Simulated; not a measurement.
**TiBe3: one candidate structure**

Aim: relax TiBe3 from this start, structure listed in a database for this formula (R-3m, No. 166), and see where it ends.

Program: an electronic-structure code. Level of theory: DFT PBE, scalar-relativistic, plane waves, PAW. These are calculated values, not measurements.

### Step 1. The structure to begin with

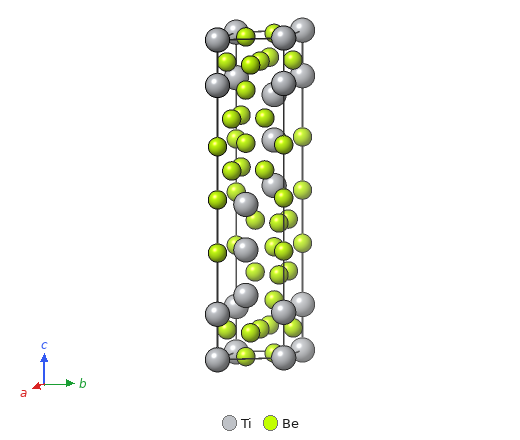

The starting structure, seen slightly off an axis (titanium light grey, beryllium green). Atoms on the faces are drawn again on the opposite ones. The cell drawn here is the conventional one.

As a file:

```
Ti Be
1.0
     2.24335    1.29520    7.05891
    -2.24335    1.29520    7.05891
     0.00000   -2.59039    7.05891
Ti Be
3 9
Direct
  0.85772 0.85772 0.85772
  0.14228 0.14228 0.14228
  0.00000 0.00000 0.00000
  0.92071 0.41792 0.41792
  0.41792 0.41792 0.92071
  0.41792 0.92071 0.41792
  0.07929 0.58208 0.58208
  0.58208 0.58208 0.07929
  0.58208 0.07929 0.58208
  0.66624 0.66624 0.66624
  0.33376 0.33376 0.33376
  0.50000 0.50000 0.50000
```

### Step 2. A first look at the start

Input file input.yaml:

```yaml
crystal:
  lattice:
    - [2.243345273, 1.2951959972, 7.05890899]
    - [-2.243345273, 1.2951959972, 7.05890899]
    - [0.0, -2.5903919945, 7.05890899]
  atoms:
    - { symbol: Ti, position: [0.85772396, 0.85772396, 0.85772396] }
    - { symbol: Ti, position: [0.14227604, 0.14227604, 0.14227604] }
    - { symbol: Ti, position: [0.0, 0.0, 0.0] }
    - { symbol: Be, position: [0.92070593, 0.41791529, 0.41791529] }
    - { symbol: Be, position: [0.41791529, 0.41791529, 0.92070593] }
    - { symbol: Be, position: [0.41791529, 0.92070593, 0.41791529] }
    - { symbol: Be, position: [0.07929407, 0.58208471, 0.58208471] }
    - { symbol: Be, position: [0.58208471, 0.58208471, 0.07929407] }
    - { symbol: Be, position: [0.58208471, 0.07929407, 0.58208471] }
    - { symbol: Be, position: [0.66623522, 0.66623522, 0.66623522] }
    - { symbol: Be, position: [0.33376478, 0.33376478, 0.33376478] }
    - { symbol: Be, position: [0.5, 0.5, 0.5] }
basis:
  ecutwfc: 420
kpoints:
  mp_grid: { grid: [6, 6, 6] }
hamiltonian:
  xc: pbe
scf:
  occupations: { method: gaussian, width: 0.1 }
  lower_state_search: "off"
output:
  forces: true
  stress: true
  eigenvalues: true
```

On the command line:

```
> dft run input.yaml --threads 1 --pin off --max-ram 2560MiB --backend cpu --events-out ev --progress --plain --runs-dir out
```

The program printed:

```text
Warning: RAYON_NUM_THREADS=1 ignored (pool sized by the plan → 1); use --threads N
basis.fft_grid_basis auto: the FFT boxes are laid along the combinations [[1, 0, -1], [0, 1, -1], [0, 0, 1]] of the cell's own vectors, 4.487, 4.487 and 7.519 Å long. The dense box has 30×30×54 points. Along the cell's own vectors, as sized, it would have 54×54×54, 3.24 times as many. Of the 12 symmetry operations that the crystal satisfies within crystal.symmetry.tolerance (time reversal apart; of a slab, those that keep its plane) the dense box along the cell's own vectors carries 12, and the one as laid loses 8 of those. basis.fft_grid_basis: typed keeps the cell's own vectors: state it where this run's energies or levels are differenced outside the engine with another run's, or held beside a run that keeps those vectors.
Engine: dft, aarch64-unknown-linux-gnu
Pseudopotentials: kind: paw
Pseudopotential: Ti, paw, valence charge 12, recommended cutoff 420 eV (normal), Ti.paw
Pseudopotential: Be, paw, valence charge 2, recommended cutoff 420 eV (normal), Be.paw
Functional definition: PBE
  parameter kappa = 0.804
  parameter beta = 0.06672455060314922
  exchange = pbe_x(kappa = kappa, mu = beta*pi^2/3)
  correlation = pbe_c(beta = beta)
Crystal: 12 atoms, lattice volume = 123.061 Å³
Basis set: ecut = 420 eV, 2429 PW (Γ), FFT grids on a1−a3, a2−a3, a3, exchange–correlation on 60×60×108 points (8 copies of the dense FFT grid, shifted against one another)
Bands: 39, of which v1, the nominal top of the filled ones, is band 27 counted from 1 (26 counted from 0)
Symmetry: 12 space group operations
Space group: R-3m (ITA 166), of the structure as read, at distance tolerance 5.0e-5 Å
k-points: 32 of 216
Non-local potential: Ti, projectors of the file, l = 0: 3, l = 1: 2, l = 2: 3, l = 3: 1
Non-local potential: Be, projectors of the file, l = 0: 2, l = 1: 2, l = 2: 1
PAW form: soft (Blöchl's): semilocal exchange-correlation on the pseudo side does not see the compensation charge
PAW one-centre angular grid: Ti, 590 points (default); XC on 64 Gauss nodes
PAW one-centre angular grid: Be, 110 points (default); XC on 64 Gauss nodes
Initial density: superposition of atomic densities (neutral atoms: chi_scale 0, normalization atom), corrected by the library's trained network
Initial wavefunctions: pseudopotential atomic-orbital guess
Functional: x = pbe(κ = 0.804, μ = 0.2195149727645171), c = pbe(β = 0.06672455060314922)
SCF iter   1: F=—  HF=-8336.195520 eV  |F-HF|=—  |Δ(HF+E_count)|=         —  Δρ=2.84e-3  dr2=9.84e-3  ethr=1.77e-3  ⟨swp⟩=9.1  Hψ=6613  notcnv=0  defer=8
preconditioner: auto → Kerker (q_TF=auto, 2.378 Å⁻¹)  [metal: Δε(μ)=0.007 eV  Ē_g=5.109 eV  σ=0.100 eV  W_gap=0.04  n_scr=28 (ndim 8)  ℏωp=18.3 eV  f_vac=0.000  D(μ)=10.85/eV (n_scr^D=128)]
SCF iter   2: F=—  HF=-8336.192157 eV  |F-HF|=—  |Δ(HF+E_count)|=   3.36e-3  Δρ=1.54e-3  dr2=3.18e-3  ethr=1.82e-5  ⟨swp⟩=1.2  Hψ=1523  notcnv=0  defer=11
SCF iter   3: F=—  HF=-8336.191565 eV  |F-HF|=—  |Δ(HF+E_count)|=   5.92e-4  Δρ=3.17e-4  dr2=1.32e-4  ethr=5.89e-6  ⟨swp⟩=2.0  Hψ=1493  notcnv=0  defer=11
SCF iter   4: F=—  HF=-8336.191537 eV  |F-HF|=—  |Δ(HF+E_count)|=   2.81e-5  Δρ=4.77e-5  dr2=2.13e-6  ethr=2.44e-7  ⟨swp⟩=2.0  Hψ=1620  notcnv=0  defer=11
SCF iter   5: F=—  HF=-8336.191497 eV  |F-HF|=—  |Δ(HF+E_count)|=   4.01e-5  Δρ=1.29e-5  dr2=1.85e-7  ethr=3.94e-9  ⟨swp⟩=2.6  Hψ=1867  notcnv=0  defer=11
SCF iter   6: F=-8336.191497 eV  HF=-8336.191497 eV  |F-HF|=2.08e-9  |Δ(HF+E_count)|=   3.67e-8  Δρ=1.71e-6  dr2=3.09e-9  ethr=1.85e-10  ⟨swp⟩=7.8  Hψ=4264  notcnv=0
SCF 1 converged in 6 iterations: F = -8336.191497 eV  dr2 = 3.09e-9
SCF converged after 6 iterations
Free energy (F): -8336.191497 eV
Harris-Foulkes:  -8336.191497 eV  (|F-HF|=2.08e-9)
Internal energy: -8336.137446 eV  (E = F + TS)
E sigma→0 (E₀):  -8336.164472 eV
Entropy (-TS):   -0.054051 eV (-4.504 meV/atom)
Fermi energy:    9.445631 eV
--- Per-component energies (eV) ---
  E_band       = -500.712996
  E_kinetic    = 1001.513391
  E_local      = -3339.410537  (includes V_loc(G=0)·N_el)
  E_nonlocal   = 64.269195
  E_hartree    = 1424.969544
  E_xc         = -470.213818
  E_vxc        = -552.818630  (∫ρ·V_xc dr)
  E_paw        = -3678.433006  (= ΣΔE_a)
  E_vpaw       = -524.205678  (= ΣTr[D̂ρ^β])
  E_aug_tail   = 0.000391  (compensation charges beyond the density's cutoff)
  E_ewald      = -3338.832605
  E_smearing   = -0.054051  (= −TS)
  E_closure    = -0.000000  (closes the sum)
  Σ components = -8336.191497   (vs F -8336.191497, Δ=0.00e0)
--- Forces (eV/Å), atoms counted from 1 ---
  atom   1  Ti    -0.00000000    -0.00000000     0.07953462
  atom   2  Ti    -0.00000000     0.00000000    -0.07953462
  atom   3  Ti     0.00000000     0.00000000     0.00000000
  atom   4  Be     0.04227578     0.02440793    -0.00130733
  atom   5  Be     0.00000000    -0.04881587    -0.00130733
  atom   6  Be    -0.04227578     0.02440793    -0.00130733
  atom   7  Be    -0.04227578    -0.02440793     0.00130733
  atom   8  Be    -0.00000000     0.04881587     0.00130733
  atom   9  Be     0.04227578    -0.02440793     0.00130733
  atom  10  Be     0.00000000     0.00000000    -0.06759543
  atom  11  Be     0.00000000    -0.00000000     0.06759543
  atom  12  Be     0.00000000     0.00000000    -0.00000000
  max |Σ_I F_I| component: 1.39e-17 eV/Å
--- Stress (GPa, compression-positive) ---
       -1.079561       0.000000       0.000000
        0.000000      -1.079561      -0.000000
        0.000000      -0.000000       0.704283
  P = ⅓ Tr σ = -0.4849 GPa (-4.849 kbar)
--- Band table (eV; the first three rows and the last of 32) ---
  k-point 0: bands = ["-47.1717", "-46.8497", "-46.7507", "-23.4444", "-23.4444", "-23.4070", "-23.2250", "-23.2250", "-23.0875", "-23.0409", "-22.9444", "-22.9444", "0.7316", "3.0714", "3.3547", "6.7208", "6.8249", "6.9515", "6.9515", "7.4272", "7.4272", "7.6533", "8.1310", "8.1310", "8.2755", "8.2755", "9.1506", "9.1811", "9.1811", "11.6690", "12.0661", "12.0661", "12.4057", "12.5475", "12.5475", "13.3782", "13.3782", "13.8082", "13.8082"]
  k-point 1: bands = ["-47.1717", "-46.8438", "-46.7565", "-23.4459", "-23.4449", "-23.4077", "-23.2339", "-23.2254", "-23.1030", "-23.0296", "-22.9407", "-22.9358", "0.9731", "3.0995", "3.7153", "5.5083", "6.0564", "6.8574", "7.5171", "7.5284", "7.7422", "7.8975", "8.0618", "8.2274", "8.3470", "8.3904", "9.1728", "9.2576", "9.3530", "11.3907", "11.8312", "11.8779", "12.0596", "12.0913", "12.4835", "12.6545", "12.8853", "13.9119", "14.2465"]
  k-point 2: bands = ["-47.1716", "-46.8287", "-46.7716", "-23.4488", "-23.4458", "-23.4090", "-23.2504", "-23.2227", "-23.1341", "-23.0063", "-22.9376", "-22.9201", "1.6677", "3.4008", "4.1139", "4.3642", "5.3398", "6.7216", "7.0430", "7.3204", "7.5523", "7.6452", "8.1651", "8.7568", "8.7985", "8.8732", "9.2149", "9.4200", "10.0403", "10.5878", "10.8486", "11.6506", "11.8734", "11.8903", "12.0521", "12.2967", "12.6099", "13.4009", "14.2953"]
  k-point 31: bands = ["-47.1717", "-46.8500", "-46.7505", "-23.4447", "-23.4447", "-23.4077", "-23.2245", "-23.2245", "-23.0651", "-23.0625", "-22.9446", "-22.9446", "1.1186", "1.7002", "5.6909", "5.7176", "6.8412", "6.8829", "6.8829", "6.8840", "7.5509", "7.5509", "7.9178", "7.9178", "8.5627", "8.5627", "9.1275", "9.1275", "9.2310", "11.1750", "11.5268", "11.5268", "12.5099", "12.5099", "13.1704", "13.7906", "13.7906", "14.5757", "14.5757"]
```

It took 13 s on 1 thread of Arm Neoverse V1, shared host; peak memory 0.4 GiB.

Read-out: pressure -0.5 GPa, largest force 0.08 eV/Å, gap on this mesh none (metal). By this gap the next run takes a mesh of 12×12×12.

(Part 1 of 2 ends here.)
